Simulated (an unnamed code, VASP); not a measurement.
# AlN in two plane-wave programs, part 2 of 2

Wanted: the spread between two codes on one cell, functional and k mesh.  Other levels of theory on this material are compared in a session of their own. Valence electrons are named where the data sets of a main pair hold unlike numbers.

VASP 6.6.1 and the unnamed code.

So far. Step 2 (VASP: band structure, r2SCAN): The run ends at a pressure of -0.91 GPa, with forces up to 0.014 eV/Å.

## Step 3: unnamed code: band structure, r2SCAN

Level of this step: the unnamed code beside VASP: Kohn-Sham DFT, plane waves, r2SCAN (unnamed code).

The unnamed code runs on its default PAW (the set named soft_2) files.

The same cell, functional, mesh and smearing now go to the unnamed code, which takes its cutoff from its data sets.

File input.yaml:

```yaml
crystal:
  lattice:
    - [3.11, 0.0, 0.0]
    - [-1.555, 2.6933390058, 0.0]
    - [0.0, 0.0, 4.98]
  atoms:
    - { symbol: Al, position: [0.6666666667, 0.3333333333, 0.0] }
    - { symbol: Al, position: [0.3333333333, 0.6666666667, 0.5] }
    - { symbol: "N", position: [0.6666666667, 0.3333333333, 0.382] }
    - { symbol: "N", position: [0.3333333333, 0.6666666667, 0.882] }
hamiltonian:
  xc: r2scan
  pseudopotentials: { kind: paw }
kpoints:
  mp_grid: { grid: [5, 5, 3] }
  band_path:
    path:
      - [0.0, 0.0, 0.0]
      - [0.13333, 0.0, 0.0]
      - [0.3, 0.0, 0.0]
      - [0.46667, 0.0, 0.0]
      - [0.46667, 0.06667, 0.0]
      - [0.41111, 0.17778, 0.0]
      - [0.35556, 0.28889, 0.0]
      - [0.28889, 0.28889, 0.0]
      - [0.17778, 0.17778, 0.0]
      - [0.06667, 0.06667, 0.0]
      - [0.0, 0.0, 0.03333]
      - [0.0, 0.0, 0.2]
      - [0.0, 0.0, 0.36667]
      - [0.0, 0.0, 0.5]
      - [0.16667, 0.0, 0.5]
      - [0.3, 0.0, 0.5]
      - [0.46667, 0.0, 0.5]
      - [0.46667, 0.06667, 0.5]
      - [0.41111, 0.17778, 0.5]
      - [0.35556, 0.28889, 0.5]
      - [0.28889, 0.28889, 0.5]
      - [0.17778, 0.17778, 0.5]
      - [0.06667, 0.06667, 0.5]
      - [0.5, 0.0, 0.46667]
      - [0.5, 0.0, 0.3]
      - [0.5, 0.0, 0.13333]
      - [0.33333, 0.33333, 0.0]
      - [0.33333, 0.33333, 0.16667]
      - [0.33333, 0.33333, 0.33333]
      - [0.33333, 0.33333, 0.5]
    npoints: 1
scf:
  occupations: { method: gaussian, width: 0.02 }
  n_extra_bands: 8
output:
  forces: true
  stress: true
  eigenvalues: true
```

On the command line:

```bash
$ dft run input.yaml --threads 2 --pin off --max-ram 4608MiB --backend cpu --events-out ev --progress --plain --runs-dir out
```

Numbers of over 12 decimals in the logs are rounded to 6 here.

What it wrote:

```text
scf.n_extra_bands = 8 over 8 filled bands (N_el = 16.0): the run solves 16 bands
Engine: dft, aarch64-unknown-linux-gnu
Pseudopotentials: kind: paw
Pseudopotential: Al, paw, valence charge 3, recommended cutoff 500 eV (meta_gga), Al.paw
Pseudopotential: N, paw, valence charge 5, recommended cutoff 500 eV (meta_gga), N.paw
Functional definition: r2SCAN
  parameter k0 = 0.174
  parameter k1 = 0.065
  parameter a1 = 4.9479
  exchange = r2scan_x(k0 = k0, k1 = k1, a1 = a1)
  correlation = r2scan_c
Crystal: 4 atoms, lattice volume = 41.714 Å³
Basis set: ecut = 500 eV, 1087 PW (Γ), exchange–correlation on 96×96×160 points (64 copies of the dense FFT grid, shifted against one another)
Bands: 16, of which v1, the nominal top of the filled ones, is band 8 counted from 1 (7 counted from 0)
Symmetry: 12 space group operations
Space group: P63mc (ITA 186), of the structure as read, at distance tolerance 3.5e-5 Å
k-points: 10 of 75 (time reversal used)
Non-local potential: Al, projectors of the file, l = 0: 2, l = 1: 2, l = 2: 1
Non-local potential: N, projectors of the file, l = 0: 2, l = 1: 2, l = 2: 1
PAW form: soft (Blöchl's): semilocal exchange-correlation on the pseudo side does not see the compensation charge
PAW frozen core: Al, regenerated for the run's functional (the file was generated under x = pbe(κ = 0.804, μ = 0.219515), c = pbe(β = 0.066725))
PAW frozen core: N, regenerated for the run's functional (the file was generated under x = pbe(κ = 0.804, μ = 0.219515), c = pbe(β = 0.066725))
PAW one-centre angular grid: Al, 302 points (default); XC on 160 Gauss nodes
PAW one-centre angular grid: N, 302 points (default); XC on 160 Gauss nodes
Initial density: superposition of atomic densities (neutral atoms: chi_scale 0, normalization atom), corrected by the library's trained network
Initial wavefunctions: pseudopotential atomic-orbital guess
Functional: x = r2scan, c = r2scan; τ floored in thin density (d = 2e-4 eV/Å³)
SCF iter   1: F=—  HF=-1856.821749 eV  |F-HF|=—  |Δ(HF+E_count)|=         —  Δρ=6.70e-3  dr2=1.87e-2  dr2_τ=3.13e-1  ethr=1.77e-3  ⟨swp⟩=6.5  Hψ=1010  notcnv=0
preconditioner: auto → none  [insulator: Δε(μ)=4.752 eV  Ē_g=16.557 eV  σ=0.020 eV  W_gap=1.00  n_scr=2 (ndim 8)  ℏωp=23.0 eV  f_vac=0.000  D(μ)=0.00/eV (n_scr^D=0)  ε∞_Penn≈2.9]
SCF iter   2: F=—  HF=-1856.964050 eV  |F-HF|=—  |Δ(HF+E_count)|=   1.42e-1  Δρ=4.54e-3  dr2=3.84e-3  dr2_τ=3.16e-4  ethr=1.17e-4  ⟨swp⟩=3.1  Hψ=418  notcnv=0  defer=25
SCF iter   3: F=—  HF=-1856.963749 eV  |F-HF|=—  |Δ(HF+E_count)|=   3.01e-4  Δρ=7.85e-4  dr2=1.79e-4  dr2_τ=6.17e-5  ethr=2.40e-5  ⟨swp⟩=2.0  Hψ=190  notcnv=0  defer=25
SCF iter   4: F=—  HF=-1856.963730 eV  |F-HF|=—  |Δ(HF+E_count)|=   1.90e-5  Δρ=1.91e-4  dr2=1.60e-5  dr2_τ=9.49e-7  ethr=1.12e-6  ⟨swp⟩=2.5  Hψ=211  notcnv=0  defer=25
SCF iter   5: F=—  HF=-1856.963725 eV  |F-HF|=—  |Δ(HF+E_count)|=   4.68e-6  Δρ=4.72e-5  dr2=1.10e-6  dr2_τ=1.03e-7  ethr=9.98e-8  ⟨swp⟩=2.0  Hψ=205  notcnv=0  defer=25
SCF iter   6: F=—  HF=-1856.963725 eV  |F-HF|=—  |Δ(HF+E_count)|=   2.04e-8  Δρ=2.04e-5  dr2=2.07e-7  dr2_τ=3.76e-9  ethr=6.25e-10  ⟨swp⟩=8.6  Hψ=886  notcnv=0
SCF iter   7: F=-1856.963725 eV  HF=-1856.963725 eV  |F-HF|=7.70e-9  |Δ(HF+E_count)|=   1.93e-8  Δρ=5.45e-6  dr2=1.47e-8  dr2_τ=3.32e-10  ethr=6.25e-10  ⟨swp⟩=4.1  Hψ=422  notcnv=0
SCF 1 converged in 7 iterations: F = -1856.963725 eV  dr2 = 1.47e-8
  greatest PAW one-centre occupation: 0.794 electrons in one spin orbital (limit 2), on the N atom at site 2 (counted from 0), in its partial waves of l = 0
NSCF: frozen V_eff on 30 k-points
SCF converged after 7 iterations
Free energy (F): -1856.963725 eV
Harris-Foulkes:  -1856.963725 eV  (|F-HF|=7.70e-9)
Internal energy: -1856.963725 eV  (E = F + TS)
E sigma→0 (E₀):  -1856.963725 eV
Fermi energy:    9.339743 eV
--- Per-component energies (eV) ---
  E_band       = 22.870529
  E_kinetic    = 321.192994
  E_local      = -449.204685  (includes V_loc(G=0)·N_el)
  E_nonlocal   = 108.455894
  E_hartree    = 157.529765
  E_xc         = -197.762703
  E_vxc        = -238.407834  (∫ρ·V_xc dr)
  E_paw        = -1204.903884  (= ΣΔE_a)
  E_vpaw       = -47.024073  (= ΣTr[D̂ρ^β])
  E_aug_tail   = 0.000037  (compensation charges beyond the density's cutoff)
  E_vtau       = 12.801380  (kinetic-family band-sum trace: ∫τ·v_τ [+ j·A + Jᵃ·Aᵃ] dr)
  E_ewald      = -592.091798
  E_core_change = -0.179345  (= ΣΔE_core)
  E_smearing   = -0.000000  (= −TS)
  E_closure    = 0.000000  (closes the sum)
  Σ components = -1856.963725   (vs F -1856.963725, Δ=0.00e0)
--- Forces (eV/Å), atoms counted from 1 ---
  atom   1  Al    -0.00000000     0.00000000     0.01467686
  atom   2  Al    -0.00000000     0.00000000     0.01467686
  atom   3  N     -0.00000000     0.00000000    -0.01467097
  atom   4  N     -0.00000000     0.00000000    -0.01467097
  max |Σ_I F_I| component: 1.18e-5 eV/Å
--- Stress (GPa, compression-positive) ---
       -0.537568       0.000000      -0.000000
       -0.000000      -0.537568       0.000000
        0.000000       0.000000      -0.510266
  P = ⅓ Tr σ = -0.5285 GPa (-5.285 kbar)
--- Band table (eV; the first three rows and the last of 10) ---
  k-point 0: bands = [... 4 lower, 6.0158, 6.6802, 6.6802, 6.9158, 11.7637, 14.4033, 18.4941, 18.9303, ... 4 higher]
  k-point 1: bands = [... 4 lower, 6.1747, 6.1747, 6.5069, 6.5069, 13.2458, 14.4928, 18.0228, 18.9345, ... 4 higher]
  k-point 2: bands = [... 4 lower, 5.0035, 5.4877, 6.5557, 6.6505, 13.4085, 15.5685, 16.3879, 17.5476, ... 4 higher]
  k-point 9: bands = [... 4 lower, 3.4156, 4.3251, 5.4187, 5.9897, 13.5030, 14.7941, 16.5366, 16.7949, ... 4 higher]
```

Run time: 3.6 s. Hardware: 2 threads of Arm Neoverse N1, shared host; peak memory 0.36 GiB; 6.8 s of CPU time.

In the SCF lines HF is the Harris–Foulkes energy and dr2 the Hartree energy of the density residual, in eV; the loop may stop once dr2 is under the threshold and the program's other checks hold. Hψ counts applications of the Hamiltonian.

## Step 4: Comparison

Known differences besides the potentials themselves: VASP keeps PBE cores, the unnamed code makes them for the functional; the cutoff is 500 eV in the unnamed code and 520 eV in VASP. Total energies have different zeros and are not compared.

The two programs side by side:

```
                     quantity  unnamed  VASP  difference
               pressure (GPa)   -0.53  -0.91       +0.38
gap over the path points (eV)   4.848  4.888      -0.040
```

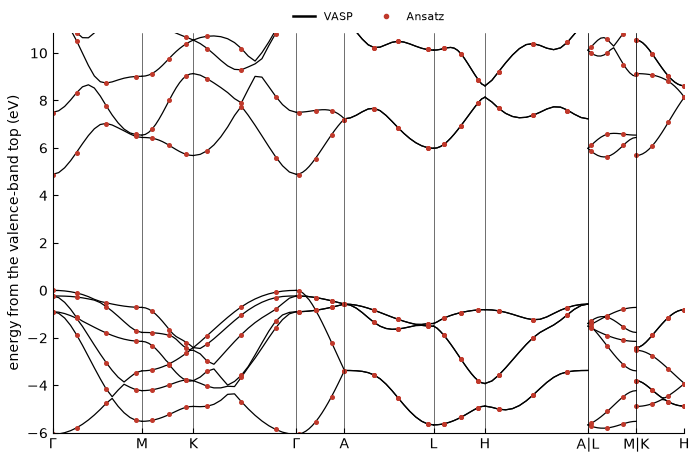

Bands from VASP (lines) and levels from the unnamed code (dots). Dots without a line are higher empty bands that the VASP plot leaves out.

Levels at points of the path, from each program's valence-band top (eV; 4 filled, then empty):

```
k (reciprocal lattice)                                  unnamed                                     VASP
     0.000 0.000 0.000   -0.90 -0.24 -0.24 0.00 4.85 7.49 11.58   -0.90 -0.24 -0.24 0.00 4.89 7.50 11.59
     0.133 0.000 0.000  -1.18 -1.14 -0.28 -0.11 5.78 8.31 10.52  -1.17 -1.14 -0.28 -0.11 5.81 8.32 10.52
     0.300 0.000 0.000   -3.05 -1.80 -0.68 -0.52 7.03 7.78 8.72   -3.04 -1.79 -0.68 -0.52 7.03 7.77 8.73
     0.467 0.000 0.000   -3.47 -2.14 -1.71 -0.71 6.48 6.57 8.99   -3.46 -2.14 -1.70 -0.71 6.48 6.56 9.01
     0.467 0.067 0.000   -3.35 -2.33 -1.78 -0.88 6.41 6.81 9.12   -3.35 -2.33 -1.78 -0.88 6.41 6.80 9.14
     0.411 0.178 0.000   -3.14 -3.08 -1.90 -1.66 6.11 8.02 9.76   -3.14 -3.08 -1.90 -1.65 6.11 8.02 9.78
     0.356 0.289 0.000  -3.77 -2.64 -2.44 -2.20 5.73 9.04 10.39  -3.77 -2.64 -2.44 -2.20 5.73 9.04 10.39
     0.289 0.289 0.000  -3.41 -2.98 -2.27 -1.91 5.89 8.91 10.19  -3.41 -2.98 -2.27 -1.91 5.88 8.92 10.20
     0.178 0.178 0.000   -3.58 -1.86 -1.04 -0.70 7.74 7.90 9.29   -3.58 -1.86 -1.04 -0.69 7.76 7.90 9.29
     0.067 0.067 0.000  -1.30 -0.80 -0.30 -0.08 5.59 8.16 10.81  -1.29 -0.80 -0.30 -0.08 5.62 8.17 10.82
```

Among the levels compared at these points, filled levels agree within 4 meV and empty ones within 40 meV.

## Step 5: Results

```yaml
largest_difference_of_a_filled_level_at_the_path_points_band_structure_r2scan: 4.2 meV
difference_in_gap_over_the_path_points_band_structure_r2scan: -0.040 eV
```

**Reading.** The difference in gap over the path points is -0.040 eV (band structure, r2SCAN), within the 0.08 eV picked in this series as the mark of a large difference. 7 further runs of this series are not shown here. How closely two codes agree says nothing of how well the functional describes the real material.

[Lines on the potential files, build, host, timing and source positions are cut from VASP's logs without a mark.]

[Logs are printed without paths, hosts, clocks, repeated set-up lines and the standing remarks that a program may print on its own settings, such as how far it seeks lower states.]

[Hosts, paths, dates, database ids (printed as entryN), source tags and the programs' standing remarks are cut or masked in the printed files.]
